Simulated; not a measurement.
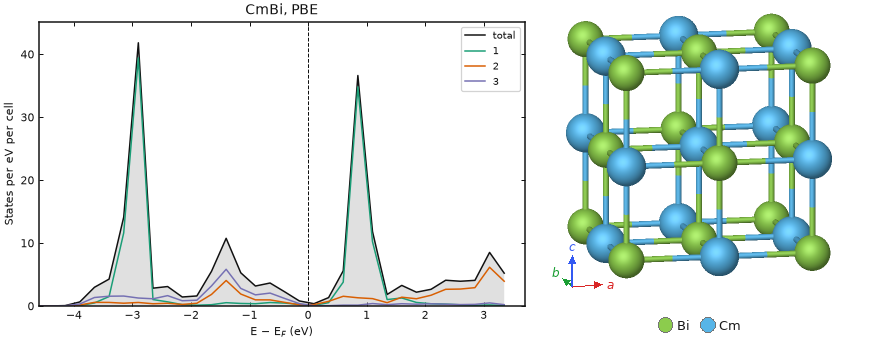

Density of states, beside the structure. Energies are counted from the Fermi level. The partial curves are projected on Löwdin-orthogonalised atomic shells.

Structure: CmBi, space group Fm-3m (No. 225), 4 atoms in the cell, a database entry, rescaled.

DFT with PBE, PAW plane waves, spin-polarised, 6×6×3 k mesh, 420 eV cutoff.

Question: The numbered curves are projections. Which is which? The candidates: Bi 6p, Cm 5f, Cm 6d.

Answer: 1 is Cm 5f; 2 is Cm 6d; 3 is Bi 6p.

Question: Metal or insulator, and how many states lie at the Fermi level?

Answer: It is a metal. The density of states at the Fermi level isn't well fixed here: it changes fast, and within 0.3 eV it runs from 0.35 to 1.7 per eV and cell.

The run may have settled in a state above the lowest, so this need not be the ground state. Spin-orbit coupling is left out, which matters for Cm and Bi.

The run behind this (4 atoms in its input) took 2.6 min (wall time) on one thread (processor not recorded). The program was a development build.
